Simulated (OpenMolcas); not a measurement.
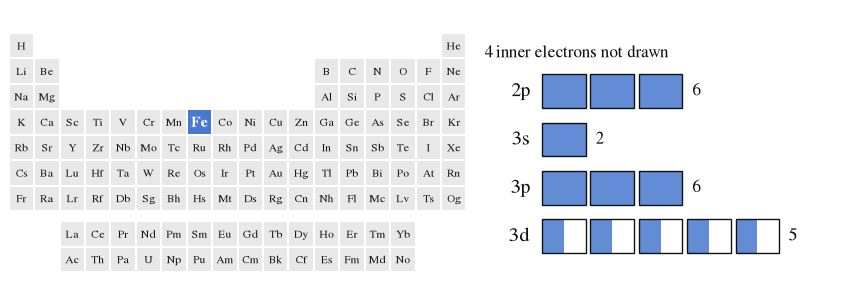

Left, the place of iron in the periodic table; right, the outer shells of the leading configuration of the lowest level: a box for each of the 2l + 1 orbitals, shaded by the share of the shell that is filled, with the electron count at the right.

Run report: Fe³⁺, multiconfigurational calculation (part 1 of 2)

Fe³⁺, among 3 point charges of −1.5 e at 1.92 Å, trigonal planar (D3h), whose field is part of the energies. Computed at this level: state-averaged CASSCF, active space 5 electrons in the shell 3d, basis ANO-RCC-VTZP, DKH2 scalar Hamiltonian, spin-orbit coupling by RASSI with atomic mean-field integrals (OpenMolcas).

### Input
```
&GATEWAY
Coord
1

Fe 0.0 0.0 0.0
Basis=ANO-RCC-VTZP
Group=NoSym
NoMove
AngMom=0.0 0.0 0.0
AMFI
XField
3 Angstrom 0
1.920000 0.000000 0.000000 -1.500000
-0.960000 1.662769 0.000000 -1.500000
-0.960000 -1.662769 0.000000 -1.500000
&SEWARD
&RASSCF
FileOrb=start.orb
Symmetry=1
Spin=6
nActEl=5 0 0
Inactive=9
Ras2=5
CIRoot=1 1 1
SDav=1
CIMx=300
Iter=120 100
PrWF=0.3
OrbListing=Nothing
MaxOrb=0
>>> COPY $Project.JobIph JOB001
&RASSCF
FileOrb=start.orb
Symmetry=1
Spin=4
nActEl=5 0 0
Inactive=9
Ras2=5
CIRoot=24 24 1
SDav=24
CIMx=300
Iter=120 100
PrWF=0.3
OrbListing=Nothing
MaxOrb=0
>>> COPY $Project.JobIph JOB002
&RASSCF
FileOrb=start.orb
Symmetry=1
Spin=2
nActEl=5 0 0
Inactive=9
Ras2=5
CIRoot=75 75 1
SDav=75
CIMx=300
Iter=120 100
PrWF=0.3
OrbListing=Nothing
MaxOrb=0
>>> COPY $Project.JobIph JOB003
&RASSI
NrOfJobIphs=3 1 24 75
1
1 2 3 4 5 6 7 8 9 10 11 12 13 14 15 16 17 18 19 20 21 22 23 24
1 2 3 4 5 6 7 8 9 10 11 12 13 14 15 16 17 18 19 20 21 22 23 24 25 26 27
28 29 30 31 32 33 34 35 36 37 38 39 40 41 42 43 44 45 46 47 48 49 50 51
52 53 54 55 56 57 58 59 60 61 62 63 64 65 66 67 68 69 70 71 72 73 74 75
IphNames
JOB001
JOB002
JOB003
EJob
SpinOrbit
DIPRint=1.0
SOCoupling=1000.0
Subsets=2
Property=9
'ANGMOM' 1 'ANGMOM' 2 'ANGMOM' 3 'MLTPL  1' 1 'MLTPL  1' 2 'MLTPL  1' 3
'AMFI' 1 'AMFI' 2 'AMFI' 3
SOProperty=3
'ANGMOM' 1 'ANGMOM' 2 'ANGMOM' 3
```

The file start.orb holds starting orbitals from an earlier step. A driver script formed the levels outside the program, from RASSI's spin-orbit matrix and the active-space energies, averaged over the components of each term or state.

Command:
```bash
OMP_NUM_THREADS=1 MOLCAS_MEM=1689 MOLCAS_PROJECT=a pymolcas a.inp > a.log  # once for each step of the input, in one work folder
```

### The program's output (extracts)
```
--- SEWARD ---
Basis set label: FE.ANO-RCC...6S5P3D2F1G.

      Electronic valence basis set:
      ------------------
      Associated Effective Charge  26.000000 au
      Associated Actual Charge     26.000000 au
      Nuclear Model: Point charge

      Shell  nPrim  nBasis  Cartesian Spherical Contaminant
         s      21       6        X
         p      15       5        X
         d      10       3                 X
         f       6       2                 X
         g       4       1                 X
                  Relativistic Douglas-Kroll-Hess integrals:
                    - DKH order of Hamiltonian: 2
                    - DKH order of Properties : 0
                  Atomic mean-field integrals
--- RASSCF ---
Wave function specifications:
      -----------------------------

      Number of closed shell electrons          18
      Number of electrons in active shells       5
      Max number of holes in RAS1 space          0
      Max nr of electrons in RAS3 space          0
      Number of inactive orbitals                9
      Number of active orbitals                  5
      Number of secondary orbitals              45
      Spin quantum number                      2.5
      State symmetry                             1
Orbital specifications:
      -----------------------

      Symmetry species                           1
                                                 a
      Frozen orbitals                            0
      Inactive orbitals                          9
      Active orbitals                            5
      RAS1 orbitals                              0
      RAS2 orbitals                              5
      RAS3 orbitals                              0
      Secondary orbitals                        45
      Deleted orbitals                           0
      Number of basis functions                 59
      Number of CSFs                             1
      Number of root(s) required                 1
      Iter CI   SX   CI       RASSCF       Energy    max ROT     max BLB   max BLB  Level Ln srch  Step   QN
          iter iter root      energy       change     param      element    value   shift minimum  type update
 Nr of preliminary CI iterations:   1
      Total energies have been shifted. Add                -1000.00 au
        1   1   12    1  -272.91422050    0.00E+00  -1.91E-01*   7  21 1 -3.92E-01*  0.00   0.00    SX    NO
        2   1   13    1  -273.16882842   -2.55E-01* -4.95E-02    9  23 1  2.84E-01*  0.12   0.00    SX    NO
        3   1   13    1  -273.19921073   -3.04E-02* -3.67E-02    7  21 1 -1.15E-01*  0.00   0.00    SX    NO
        4   1   12    1  -273.20649867   -7.29E-03* -2.50E-02    9  23 1  7.50E-02*  0.04   0.00    SX    NO
        5   1   12    1  -273.20915630   -2.66E-03* -9.98E-03    8  22 1 -4.49E-02*  0.00   0.62    QN   YES
        6   1   10    1  -273.21087851   -1.72E-03*  3.63E-04    8  22 1 -1.79E-03*  0.00   1.04    QN   YES
        7   1    9    1  -273.21088135   -2.85E-06* -2.87E-04   12  15 1  1.66E-04*  0.00   0.90    QN   YES
        8   1    8    1  -273.21088145   -9.90E-08*  8.40E-05   12  15 1 -6.50E-05   0.00   0.76    QN   YES
        9   1    6    1  -273.21088147   -1.38E-08*  1.22E-05    7  14 1  6.08E-06   0.00   0.97    QN   YES
       10   1    5    1  -273.21088147   -1.25E-10  -7.56E-06   12  17 1 -6.11E-06   0.00   0.67    QN   YES
      Convergence after 10 iterations
       11   1    5    1  -273.21088147   -6.14E-11  -7.56E-06   12  17 1  1.04E-06   0.00   0.67    QN   YES
      Natural orbitals and occupation numbers for root  1
      sym 1:   1.000000   1.000000   1.000000   1.000000   1.000000
::    RASSCF root number  1 Total energy:  -1273.21088147
--- RASSCF ---
Wave function specifications:
      -----------------------------

      Number of closed shell electrons          18
      Number of electrons in active shells       5
      Max number of holes in RAS1 space          0
      Max nr of electrons in RAS3 space          0
      Number of inactive orbitals                9
      Number of active orbitals                  5
      Number of secondary orbitals              45
      Spin quantum number                      1.5
      State symmetry                             1
Orbital specifications:
      -----------------------

      Symmetry species                           1
                                                 a
      Frozen orbitals                            0
      Inactive orbitals                          9
      Active orbitals                            5
      RAS1 orbitals                              0
      RAS2 orbitals                              5
      RAS3 orbitals                              0
      Secondary orbitals                        45
      Deleted orbitals                           0
      Number of basis functions                 59
      Number of CSFs                            24
      Number of root(s) required                24
      Iter CI   SX   CI       RASSCF       Energy    max ROT     max BLB   max BLB  Level Ln srch  Step   QN
          iter iter root      energy       change     param      element    value   shift minimum  type update
 Nr of preliminary CI iterations:   1
      Total energies have been shifted. Add                -1000.00 au
        1   1   12    0  -272.99506902    0.00E+00   1.63E-02   10  27 1 -2.24E-02*  0.00   0.00    SX    NO
        2   1   12    0  -272.99608830   -1.02E-03* -7.99E-03    9  21 1 -2.35E-02*  0.00   0.00    SX    NO
        3   1   11    0  -272.99630057   -2.12E-04* -5.37E-03    7  23 1  1.23E-02*  0.00   0.00    SX    NO
        4   1   11    0  -272.99638407   -8.35E-05* -3.46E-03    7  23 1 -8.64E-03*  0.00   0.00    SX    NO
        5   1   11    0  -272.99642072   -3.66E-05* -1.36E-03    7  23 1  5.63E-03*  0.00   0.60    QN   YES
        6   1    6    0  -272.99644860   -2.79E-05*  1.33E-05    9  21 1  2.00E-05   0.00   1.00    QN   YES
        7   1    5    0  -272.99644860   -5.73E-10   7.23E-06   12  16 1 -5.54E-06   0.00   0.82    QN   YES
      Convergence after  7 iterations
        8   1    5    0  -272.99644860   -5.98E-11   7.23E-06   12  17 1  1.89E-06   0.00   0.82    QN   YES
      Natural orbitals and occupation numbers for root  1
      sym 1:   0.797364   1.202636   1.000000   1.202636   0.797364
      Natural orbitals and occupation numbers for root  2
      sym 1:   0.797321   1.202679   1.000000   1.202679   0.797321
      Natural orbitals and occupation numbers for root  3
      sym 1:   1.000000   1.000000   1.266107   1.000000   0.733893
::    RASSCF root number  1 Total energy:  -1273.04662625
::    RASSCF root number  2 Total energy:  -1273.04660547
::    RASSCF root number  3 Total energy:  -1273.04574316
::    RASSCF root number  4 Total energy:  -1273.04574316
::    RASSCF root number  5 Total energy:  -1273.04363703
::    RASSCF root number  6 Total energy:  -1273.04363703
::    RASSCF root number  7 Total energy:  -1273.04243167
::    RASSCF root number  8 Total energy:  -1273.04033529
::    RASSCF root number  9 Total energy:  -1273.04033529
::    RASSCF root number 10 Total energy:  -1273.02652655
::    RASSCF root number 11 Total energy:  -1273.02652655
::    RASSCF root number 12 Total energy:  -1273.01448357
::    RASSCF root number 13 Total energy:  -1273.00761922
::    RASSCF root number 14 Total energy:  -1273.00761922
::    RASSCF root number 15 Total energy:  -1272.99934522
::    RASSCF root number 16 Total energy:  -1272.99288120
::    RASSCF root number 17 Total energy:  -1272.99288120
::    RASSCF root number 18 Total energy:  -1272.92804403
::    RASSCF root number 19 Total energy:  -1272.92297972
::    RASSCF root number 20 Total energy:  -1272.92297972
::    RASSCF root number 21 Total energy:  -1272.92123068
::    RASSCF root number 22 Total energy:  -1272.92122483
::    RASSCF root number 23 Total energy:  -1272.91766514
::    RASSCF root number 24 Total energy:  -1272.91766514
--- RASSCF ---
Wave function specifications:
      -----------------------------

      Number of closed shell electrons          18
      Number of electrons in active shells       5
      Max number of holes in RAS1 space          0
      Max nr of electrons in RAS3 space          0
      Number of inactive orbitals                9
      Number of active orbitals                  5
      Number of secondary orbitals              45
      Spin quantum number                      0.5
      State symmetry                             1
Orbital specifications:
      -----------------------

      Symmetry species                           1
                                                 a
      Frozen orbitals                            0
      Inactive orbitals                          9
      Active orbitals                            5
      RAS1 orbitals                              0
      RAS2 orbitals                              5
      RAS3 orbitals                              0
      Secondary orbitals                        45
      Deleted orbitals                           0
      Number of basis functions                 59
      Number of CSFs                            75
      Number of root(s) required                75
      Iter CI   SX   CI       RASSCF       Energy    max ROT     max BLB   max BLB  Level Ln srch  Step   QN
          iter iter root      energy       change     param      element    value   shift minimum  type update
 Nr of preliminary CI iterations:   1
      Total energies have been shifted. Add                -1000.00 au
        1   1   11    0  -272.86861614    0.00E+00  -9.59E-03   10  27 1 -1.34E-02*  0.00   0.00    SX    NO
        2   1   11    0  -272.86898434   -3.68E-04* -4.33E-03    9  21 1 -1.41E-02*  0.00   0.00    SX    NO
        3   1   11    0  -272.86905880   -7.45E-05*  2.88E-03    7  23 1  7.45E-03*  0.00   0.00    SX    NO
        4   1   10    0  -272.86908884   -3.00E-05*  1.84E-03    7  23 1 -5.26E-03*  0.00   0.00    SX    NO
        5   1   10    0  -272.86910208   -1.32E-05*  7.29E-04    7  23 1  3.45E-03*  0.00   0.60    QN   YES
        6   1    5    0  -272.86911240   -1.03E-05* -2.70E-06   11  28 1 -5.47E-06   0.00   1.00    QN   YES
        7   1    3    0  -272.86911240   -8.14E-11   1.28E-06   12  17 1 -6.36E-07   0.00   0.98    QN   YES
      Convergence after  7 iterations
        8   1    3    0  -272.86911240    4.32E-12   1.28E-06   12  17 1  4.11E-07   0.00   0.98    QN   YES
      Natural orbitals and occupation numbers for root  1
      sym 1:   0.731519   1.195739   0.881654   1.192195   0.998893
      Natural orbitals and occupation numbers for root  2
      sym 1:   0.731524   1.192195   0.881644   1.195739   0.998899
      Natural orbitals and occupation numbers for root  3
      sym 1:   0.857347   1.124887   1.031255   1.105326   0.881185
::    RASSCF root number  1 Total energy:  -1272.97286984
::    RASSCF root number  2 Total energy:  -1272.97286984
::    RASSCF root number  3 Total energy:  -1272.97274732
::    RASSCF root number  4 Total energy:  -1272.97274732
::    RASSCF root number  5 Total energy:  -1272.97269459
::    RASSCF root number  6 Total energy:  -1272.97269041
::    RASSCF root number  7 Total energy:  -1272.97267277
::    RASSCF root number  8 Total energy:  -1272.97182518
::    RASSCF root number  9 Total energy:  -1272.97182518
::    RASSCF root number 10 Total energy:  -1272.97044745
::    RASSCF root number 11 Total energy:  -1272.97044745
::    RASSCF root number 12 Total energy:  -1272.96994679
::    RASSCF root number 13 Total energy:  -1272.96994679
::    RASSCF root number 14 Total energy:  -1272.94474029
::    RASSCF root number 15 Total energy:  -1272.94474029
::    RASSCF root number 16 Total energy:  -1272.94055742
::    RASSCF root number 17 Total energy:  -1272.94055742
::    RASSCF root number 18 Total energy:  -1272.93893161
::    RASSCF root number 19 Total energy:  -1272.93885830
::    RASSCF root number 20 Total energy:  -1272.93881027
::    RASSCF root number 21 Total energy:  -1272.93740545
::    RASSCF root number 22 Total energy:  -1272.93467474
::    RASSCF root number 23 Total energy:  -1272.93467474
::    RASSCF root number 24 Total energy:  -1272.92915096
::    RASSCF root number 25 Total energy:  -1272.92915096
::    RASSCF root number 26 Total energy:  -1272.92864494
::    RASSCF root number 27 Total energy:  -1272.92864494
::    RASSCF root number 28 Total energy:  -1272.92799443
::    RASSCF root number 29 Total energy:  -1272.92797844
::    RASSCF root number 30 Total energy:  -1272.92626576
```

(Continued in part 2.) Outcome of the run: converged.

Time and hardware: the OpenMolcas run behind this needed 22 s on one thread of Arm Neoverse V2. The host was shared with other jobs.
